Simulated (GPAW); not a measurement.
# O K ELNES/XANES of Ta2O5 (Pmmm) from DFT, part 3 of 4

Aim: the dependence of the O K near-edge features of Ta2O5 (Pmmm) on volume.

GPAW 26.7.0; X-ray absorption from dipole matrix elements to empty bands, plane-wave PAW PBE.

So far. Step 4 (Spectrum with XCH, O atom 4): The total-energy difference is 538.03 eV. One term is added: -8.91 eV, since the hole is spin-paired here and a spin-polarised one costs that much less in the free atom (computed apart). The photon energy is then 529.12 eV. The functional leaves an error of a few eV in such absolute values. Step 6 (Spectrum with XCH, O atom 4): The scaled spectrum changes by 16 % r.m.s. A shift of +0.4 eV leaves 9 %.

### Step 7. Supercell without a hole, the energy reference

Level of this step: plane-wave PAW DFT, PBE, self-consistent field (GPAW).

The cell changes for the next run, so it gets a reference energy of its own.

The cell differs from the one that the last finished run ended in (a 5.249 → 5.304 Å, b 5.249 → 5.304 Å, c 7.076 → 7.150 Å).

File scf.py:

```python
import numpy as np
from ase import Atoms
from ase.parallel import parprint, paropen
from gpaw import GPAW, PW, FermiDirac, Mixer, MixerDif, setup_paths
from gpaw.test import gen
setup_paths.insert(0, '.')
gen('O', name='nch1s', xcname='PBE', corehole=(1, 0, 0), write_xml=True)
from gpaw.mpi import world
world.barrier()

atoms = Atoms('Ta4O10',
    cell=[[-3.63985605, 3.85763367, 0],
     [-3.63985605, -3.85763367, 0],
     [3.63985605, 0, 6.15419773]],
    scaled_positions=[[0, 0, 0],
     [0.5, 0.5, 0],
     [0, 0, 0.5],
     [0.5, 0.5, 0.5],
     [0.25, 0.75, 0],
     [0.75, 0.25, 0],
     [0.75, 0.75, 0],
     [0.25, 0.25, 0],
     [0.25, 0.75, 0.5],
     [0.75, 0.25, 0.5],
     [0.3405, 0.3405, 0.681],
     [0.8405, 0.8405, 0.681],
     [0.1595, 0.1595, 0.319],
     [0.6595, 0.6595, 0.319]],
    pbc=True)
atoms.calc = calc = GPAW(legacy_gpaw=True, mode=PW(500, force_complex_dtype=True), xc='PBE', setups={6: 'nch1s'},
    kpts={'size': (4, 4, 4), 'gamma': True}, occupations=FermiDirac(0.1),
    charge=0, mixer=Mixer(0.1, 5, 50), maxiter=150,
    convergence={'density': 0.0001, 'eigenstates': 1e-6}, txt='scf.txt')
energy = atoms.get_potential_energy() + calc.get_reference_energy()
ef = calc.get_fermi_level()
out = dict(energy=energy, fermi=ef, forces=atoms.get_forces().tolist())
parprint(f'all-electron energy {energy:.4f} eV, Fermi level {ef:.4f} eV')
ev = np.array([[calc.get_eigenvalues(k, s) for k in range(len(calc.get_ibz_k_points()))] for s in range(calc.get_number_of_spins())])
out['homo'], out['lumo'], out['counts'] = ev[ev < ef].max(), ev[ev > ef].min(), sorted(set((ev < ef).sum((0, 2)).tolist()))
out['filled'] = (ev[:, 0] < ef).sum(1).tolist()
import json
with paropen('out.json', 'w') as f:
    json.dump(out, f)
```

The run is started by

```bash
> OMP_NUM_THREADS=1 mpirun -n 4 gpaw python scf.py
```

Numbers of over 12 decimals in the logs are rounded to 6 here.

The program printed:

```text
Input parameters:
  convergence: {density: 0.0001,
                eigenstates: 1e-06}
  kpts: {gamma: True,
         size: (4, 4, 4)}
  maxiter: 150
  mixer: {backend: pulay,
          beta: 0.1,
          method: separate,
          nmaxold: 5,
          weight: 50}
  mode: {ecut: 500.0,
         force_complex_dtype: True,
         name: pw}
  occupations: {fixmagmom: False,
                name: fermi-dirac,
[...]
<dir> UserWarning: Initial realspace grid (28,28,40) inconsistent with symmetries.
  warnings.warn(
<dir> UserWarning: Initial realspace grid (28,28,40) inconsistent with symmetries.
  warnings.warn(
<dir> UserWarning: Using symmetrized grid: (40,40,40).

  warnings.warn('Using symmetrized grid: ({},{},{}).\n'.format(*N_c))
<dir> UserWarning: Using symmetrized grid: (40,40,40).

  warnings.warn('Using symmetrized grid: ({},{},{}).\n'.format(*N_c))
all-electron energy -1717219.6293 eV, Fermi level 6.3034 eV
[key lines of the parts left out:]
Converged after 17 iterations.
Dipole moment: (-0.000000, -0.000000, 0.000000) |e|*Ang
Free energy:   -121.351128
Fermi level: 6.30342
```

Elapsed: 49 s, on 4 MPI ranks of AMD EPYC 9R14 (Zen 4), shared host; peak memory 0.37 GiB.

Reference energy: -1717219.629 eV with the cores included.

### Step 8. Spectrum with XCH, O atom 4

Shorter bonds are expected to push antibonding states and scattering resonances up, and longer ones down; the cell is scaled to test that.

Changed against the first core-hole run: volume scale from 1 to 0.97.

File xas.py:

```python
import numpy as np
from ase import Atoms
from ase.parallel import parprint, paropen
from gpaw import GPAW, PW, FermiDirac, Mixer, MixerDif, setup_paths
from gpaw.test import gen
setup_paths.insert(0, '.')
gen('O', name='fch1s', xcname='PBE', corehole=(1, 0, 1), write_xml=True)
from gpaw.mpi import world
world.barrier()

atoms = Atoms('Ta4O10',
    cell=[[-3.63985605, 3.85763367, 0],
     [-3.63985605, -3.85763367, 0],
     [3.63985605, 0, 6.15419773]],
    scaled_positions=[[0, 0, 0],
     [0.5, 0.5, 0],
     [0, 0, 0.5],
     [0.5, 0.5, 0.5],
     [0.25, 0.75, 0],
     [0.75, 0.25, 0],
     [0.75, 0.75, 0],
     [0.25, 0.25, 0],
     [0.25, 0.75, 0.5],
     [0.75, 0.25, 0.5],
     [0.3405, 0.3405, 0.681],
     [0.8405, 0.8405, 0.681],
     [0.1595, 0.1595, 0.319],
     [0.6595, 0.6595, 0.319]],
    pbc=True)
atoms.calc = calc = GPAW(legacy_gpaw=True, mode=PW(500, force_complex_dtype=True), xc='PBE', setups={6: 'fch1s'},
    kpts={'size': (4, 4, 4), 'gamma': True}, occupations=FermiDirac(0.1),
    charge=-1, mixer=Mixer(0.1, 5, 50), maxiter=150,
    convergence={'density': 0.0001, 'eigenstates': 1e-6}, txt='scf.txt')
energy = atoms.get_potential_energy() + calc.get_reference_energy()
ef = calc.get_fermi_level()
out = dict(energy=energy, fermi=ef, forces=atoms.get_forces().tolist())
parprint(f'all-electron energy {energy:.4f} eV, Fermi level {ef:.4f} eV')
ev = np.array([[calc.get_eigenvalues(k, s) for k in range(len(calc.get_ibz_k_points()))] for s in range(calc.get_number_of_spins())])
out['homo'], out['lumo'], out['counts'] = ev[ev < ef].max(), ev[ev > ef].min(), sorted(set((ev < ef).sum((0, 2)).tolist()))
out['filled'] = (ev[:, 0] < ef).sum(1).tolist()

from ase.units import Ha
from gpaw.xas import dipole_matrix_elements
nb = int(calc.get_number_of_electrons() / 2) + 126
top, nb = nb, nb + 8 + nb // 12
nscf = calc.fixed_density(kpts={'size': (5, 5, 5), 'gamma': True}, nbands=nb,
    convergence={'bands': top, 'eigenstates': 5e-3}, maxiter=60, txt='nscf.txt')
cell = atoms.cell.array
ops = [cell.T @ U.T @ np.linalg.inv(cell.T) for U in nscf.wfs.kd.symmetry.op_scc]
E = np.arange(-6, 34, 0.1)
fwhm = np.interp(E, [4, 25], [0.9, 3.5])
Y, X, zero, highest = 0, 0, 1e9, 1e9
for spin in range(nscf.get_number_of_spins()):
    wfs = nscf.wfs
    mine = wfs.bd.get_slice()  # this rank's bands
    A = dipole_matrix_elements(wfs.setups[6])
    eps = np.zeros((wfs.kd.nibzkpts, nb))
    d = np.zeros((3, A.shape[1], wfs.kd.nibzkpts, nb), complex)
    for kpt in wfs.kpt_u:
        if kpt.s == spin and 6 in kpt.P_ani:
            eps[kpt.k, mine] = kpt.eps_n * Ha
            d[:, :, kpt.k, mine] = (kpt.weight * wfs.nspins / 2) ** 0.5 * np.inner(A, kpt.P_ani[6])
    world.sum(eps)
    world.sum(d)
    T = np.einsum('amkn,bmkn->abkn', d, d.conj()).real
    T = sum(np.einsum('ai,ijkn,bj->abkn', R, T, R) for R in ops) / len(ops)
    empty = eps > ef
    zero, highest = min(zero, eps[empty].min()), min(highest, eps[:, top - 1].min())
    lines = [(eps, T, empty)] if spin == 0 else lines + [(eps, T, empty)]
for eps, T, empty in lines:
    f = np.einsum('aakn->akn', T).reshape(3, -1)
    x = eps.ravel() - zero
    w = np.interp(x, E, fwhm) / 2.35482
    g = np.exp(-0.5 * ((E[:, None] - x) / w) ** 2) / (w * (2 * np.pi) ** 0.5)
    Y = Y + (f * empty.ravel()) @ g.T
    X = X + (f * ~empty.ravel()) @ g.T
out.update(E=E.round(2).tolist(), xas=Y.tolist(), xes=X.tolist(), zero=zero, valid=highest - zero, nk=len(eps), nb=nb)
for i in range(0, len(E), 10):
    parprint(f'{E[i]:7.2f}', *(f'{v:10.3e}' for v in Y[:, i]))
import json
with paropen('out.json', 'w') as f:
    json.dump(out, f)
```

The run is started by

```bash
> OMP_NUM_THREADS=1 mpirun -n 4 gpaw python xas.py
```

The program printed:

```text
Input parameters:
  charge: -1
  convergence: {density: 0.0001,
                eigenstates: 1e-06}
  kpts: {gamma: True,
         size: (4, 4, 4)}
  maxiter: 150
  mixer: {backend: pulay,
          beta: 0.1,
          method: separate,
          nmaxold: 5,
          weight: 50}
  mode: {ecut: 500.0,
         force_complex_dtype: True,
         name: pw}
  occupations: {fixmagmom: False,
[...]
warnings.warn('Using symmetrized grid: ({},{},{}).\n'.format(*N_c))
<dir> UserWarning: Initial realspace grid (28,28,40) inconsistent with symmetries.
  warnings.warn(
<dir> UserWarning: Using symmetrized grid: (40,40,40).

  warnings.warn('Using symmetrized grid: ({},{},{}).\n'.format(*N_c))
all-electron energy -1716681.5234 eV, Fermi level 7.5800 eV
[...]
32.00  1.579e-05  4.746e-05  3.566e-05
  33.00  1.746e-05  5.760e-05  4.471e-05
[key lines of the parts left out:]
Converged after 16 iterations.
Dipole moment: (-0.441199, -0.000000, 0.000000) |e|*Ang
Free energy:   -138.111432
Fermi level: 7.57999
```

Run time: 2 min. Hardware: 4 MPI ranks; peak memory 0.57 GiB; 8.1 min of CPU time.

```tsv
E (eV)	first run	this run
-2.0	0.00	0.00
-1.0	0.00	0.00
0.0	0.42	0.41
1.0	0.72	0.69
2.0	0.92	0.86
3.0	1.79	1.68
4.0	0.70	0.87
5.0	0.20	0.28
6.0	0.34	0.27
7.0	1.00	0.87
8.0	1.41	1.28
9.0	1.08	1.19
10.0	1.29	1.15
11.0	1.43	1.40
12.0	1.34	1.37
13.0	1.51	1.48
14.0	1.44	1.51
15.0	1.04	1.18
16.0	0.74	0.82
17.0	0.67	0.67
18.0	0.77	0.74
19.0	0.83	0.83
20.0	0.78	0.81
21.0	0.77	0.78
22.0	0.78	0.79
23.0	0.69	0.73
24.0	0.52	0.57
25.0	0.39	0.42
26.0	0.35	0.35
27.0	0.37	0.35
28.0	0.39	0.38
29.0	0.39	0.39
30.0	0.42	0.40
31.0	0.50	0.44
32.0	0.61	0.54
```

Against the first run the r.m.s. difference is 8 %. The highest intensity below 16 eV goes from 3.1 eV (1.83) to 3.3 eV (1.86).

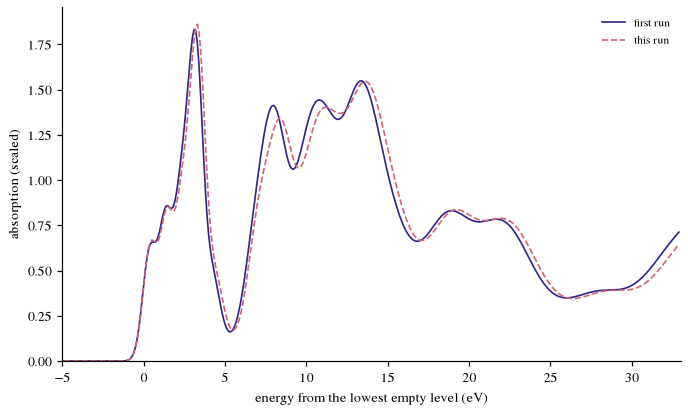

The effect of the change (volume scale from 1 to 0.97).

The photon energy of the zero moves by +0.07 eV.

### Step 9. Supercell without a hole, the energy reference

The cell changes for the next run, so it gets a reference energy of its own.

The cell differs from the one that the last finished run ended in (a 5.304 → 5.411 Å, b 5.304 → 5.411 Å, c 7.150 → 7.294 Å).

scf.py, as its differences from that of step 7:

```diff
@@ -11,5 +11,5 @@
 atoms = Atoms('Ta4O10',
-    cell=[[-3.63985605, 3.85763367, 0],
-     [-3.63985605, -3.85763367, 0],
-     [3.63985605, 0, 6.15419773]],
+    cell=[[-3.71340831, 3.93558667, 0],
+     [-3.71340831, -3.93558667, 0],
+     [3.71340831, 0, 6.27855846]],
     scaled_positions=[[0, 0, 0],
```

The run is started by

```bash
> OMP_NUM_THREADS=1 mpirun -n 4 gpaw python scf.py
```

The program printed:

```text
Input parameters:
  convergence: {density: 0.0001,
                eigenstates: 1e-06}
  kpts: {gamma: True,
         size: (4, 4, 4)}
  maxiter: 150
  mixer: {backend: pulay,
          beta: 0.1,
          method: separate,
          nmaxold: 5,
          weight: 50}
  mode: {ecut: 500.0,
         force_complex_dtype: True,
         name: pw}
  occupations: {fixmagmom: False,
                name: fermi-dirac,
[...]
warnings.warn('Using symmetrized grid: ({},{},{}).\n'.format(*N_c))
<dir> UserWarning: Using symmetrized grid: (40,40,40).

  warnings.warn('Using symmetrized grid: ({},{},{}).\n'.format(*N_c))
<dir> UserWarning: Initial realspace grid (28,28,40) inconsistent with symmetries.
  warnings.warn(
<dir> UserWarning: Using symmetrized grid: (40,40,40).

  warnings.warn('Using symmetrized grid: ({},{},{}).\n'.format(*N_c))
all-electron energy -1717220.3265 eV, Fermi level 5.5749 eV
[key lines of the parts left out:]
Converged after 17 iterations.
Dipole moment: (-0.000000, -0.000000, -0.000000) |e|*Ang
Free energy:   -122.053007
Fermi level: 5.57492
```

The job ended after 47 s (4 MPI ranks; peak memory 0.37 GiB; 3.1 min of CPU time).

Reference energy: -1717220.326 eV with the cores included.

### Step 10. Spectrum with XCH, O atom 4

Shorter bonds are expected to push antibonding states and scattering resonances up, and longer ones down; the cell is scaled to test that.

Changed against the first core-hole run: volume scale from 1 to 1.03.

xas.py, as its differences from that of step 8:

```diff
@@ -11,5 +11,5 @@
 atoms = Atoms('Ta4O10',
-    cell=[[-3.63985605, 3.85763367, 0],
-     [-3.63985605, -3.85763367, 0],
-     [3.63985605, 0, 6.15419773]],
+    cell=[[-3.71340831, 3.93558667, 0],
+     [-3.71340831, -3.93558667, 0],
+     [3.71340831, 0, 6.27855846]],
     scaled_positions=[[0, 0, 0],
@@ -43,3 +43,3 @@
 from gpaw.xas import dipole_matrix_elements
-nb = int(calc.get_number_of_electrons() / 2) + 126
+nb = int(calc.get_number_of_electrons() / 2) + 132
 top, nb = nb, nb + 8 + nb // 12
```

The run is started by

```bash
> OMP_NUM_THREADS=1 mpirun -n 4 gpaw python xas.py
```

The program printed:

```text
Input parameters:
  charge: -1
  convergence: {density: 0.0001,
                eigenstates: 1e-06}
  kpts: {gamma: True,
         size: (4, 4, 4)}
  maxiter: 150
  mixer: {backend: pulay,
          beta: 0.1,
          method: separate,
          nmaxold: 5,
          weight: 50}
  mode: {ecut: 500.0,
         force_complex_dtype: True,
         name: pw}
  occupations: {fixmagmom: False,
[...]
warnings.warn('Using symmetrized grid: ({},{},{}).\n'.format(*N_c))
<dir> UserWarning: Initial realspace grid (28,28,40) inconsistent with symmetries.
  warnings.warn(
<dir> UserWarning: Using symmetrized grid: (40,40,40).

  warnings.warn('Using symmetrized grid: ({},{},{}).\n'.format(*N_c))
all-electron energy -1716682.3674 eV, Fermi level 6.7561 eV
[...]
32.00  1.970e-05  5.770e-05  4.677e-05
  33.00  2.415e-05  6.262e-05  5.729e-05
[key lines of the parts left out:]
Converged after 18 iterations.
Dipole moment: (-0.451210, -0.000000, -0.000000) |e|*Ang
Free energy:   -138.960966
Fermi level: 6.75607
```

It took 2.3 min on 4 MPI ranks; peak memory 0.59 GiB.

```tsv
E (eV)	first run	this run
-2.0	0.00	0.00
-1.0	0.00	0.00
0.0	0.42	0.42
1.0	0.72	0.75
2.0	0.92	0.99
3.0	1.79	1.81
4.0	0.70	0.59
5.0	0.20	0.16
6.0	0.34	0.42
7.0	1.00	1.19
8.0	1.41	1.39
9.0	1.08	1.07
10.0	1.29	1.42
11.0	1.43	1.42
12.0	1.34	1.32
13.0	1.51	1.55
14.0	1.44	1.32
15.0	1.04	0.93
16.0	0.74	0.70
17.0	0.67	0.68
18.0	0.77	0.79
19.0	0.83	0.82
20.0	0.78	0.77
21.0	0.77	0.78
22.0	0.78	0.76
23.0	0.69	0.64
24.0	0.52	0.47
25.0	0.39	0.37
26.0	0.35	0.36
27.0	0.37	0.38
28.0	0.39	0.39
29.0	0.39	0.40
30.0	0.42	0.46
31.0	0.50	0.56
32.0	0.61	0.68
```

Against the first run the r.m.s. difference is 8 %. The highest intensity below 16 eV goes from 3.1 eV (1.83) to 3.0 eV (1.81).

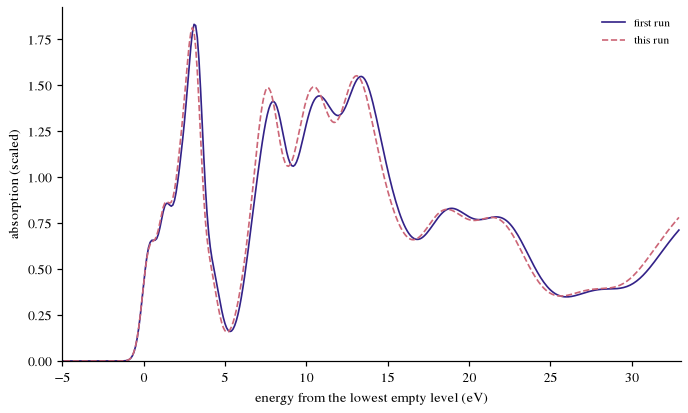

The effect of the change (volume scale from 1 to 1.03).

The photon energy of the zero moves by -0.07 eV.

### Step 11. Supercell without a hole, the energy reference

The cell changes for the next run, so it gets a reference energy of its own.

The cell differs from the one that the last finished run ended in (a 5.411 → 5.463 Å, b 5.411 → 5.463 Å, c 7.294 → 7.365 Å).

scf.py, as its differences from that of step 9:

```diff
@@ -11,5 +11,5 @@
 atoms = Atoms('Ta4O10',
-    cell=[[-3.71340831, 3.93558667, 0],
-     [-3.71340831, -3.93558667, 0],
-     [3.71340831, 0, 6.27855846]],
+    cell=[[-3.74911635, 3.97343117, 0],
+     [-3.74911635, -3.97343117, 0],
+     [3.74911635, 0, 6.33893292]],
     scaled_positions=[[0, 0, 0],
```

The run is started by

```bash
> OMP_NUM_THREADS=1 mpirun -n 4 gpaw python scf.py
```

The program printed:

```text
Input parameters:
  convergence: {density: 0.0001,
                eigenstates: 1e-06}
  kpts: {gamma: True,
         size: (4, 4, 4)}
  maxiter: 150
  mixer: {backend: pulay,
          beta: 0.1,
          method: separate,
          nmaxold: 5,
          weight: 50}
  mode: {ecut: 500.0,
         force_complex_dtype: True,
         name: pw}
  occupations: {fixmagmom: False,
                name: fermi-dirac,
[...]
warnings.warn(
<dir> UserWarning: Using symmetrized grid: (40,40,40).

  warnings.warn('Using symmetrized grid: ({},{},{}).\n'.format(*N_c))
<dir> UserWarning: Using symmetrized grid: (40,40,40).

  warnings.warn('Using symmetrized grid: ({},{},{}).\n'.format(*N_c))
<dir> UserWarning: Using symmetrized grid: (40,40,40).

  warnings.warn('Using symmetrized grid: ({},{},{}).\n'.format(*N_c))
all-electron energy -1717220.2908 eV, Fermi level 5.2373 eV
[key lines of the parts left out:]
Converged after 17 iterations.
Dipole moment: (-0.000000, 0.000000, 0.000000) |e|*Ang
Free energy:   -122.020257
Fermi level: 5.23733
```

Run time: 51 s. Hardware: 4 MPI ranks; peak memory 0.37 GiB.

Reference energy: -1717220.291 eV with the cores included.

[end of part 3 of 4]

[Banner, clock and machine lines of the logs are left out without a mark of their own.]

[Logs are printed without paths, hosts, clocks, repeated set-up lines and the standing remarks that a program may print on its own settings, such as how far it seeks lower states.]

[Hosts, paths, dates, database ids (printed as entryN), source tags and the programs' standing remarks are cut or masked in the printed files.]

[Lists of maxima count a maximum above −3 eV only where it reaches 4 % of the highest in the window and stands out from its surroundings by 2 % of it (1.5 % where it reaches 55 %); shoulders and weaker maxima are passed over, and of the rest the first, up to two pre-edge ones and the few strongest are named.]
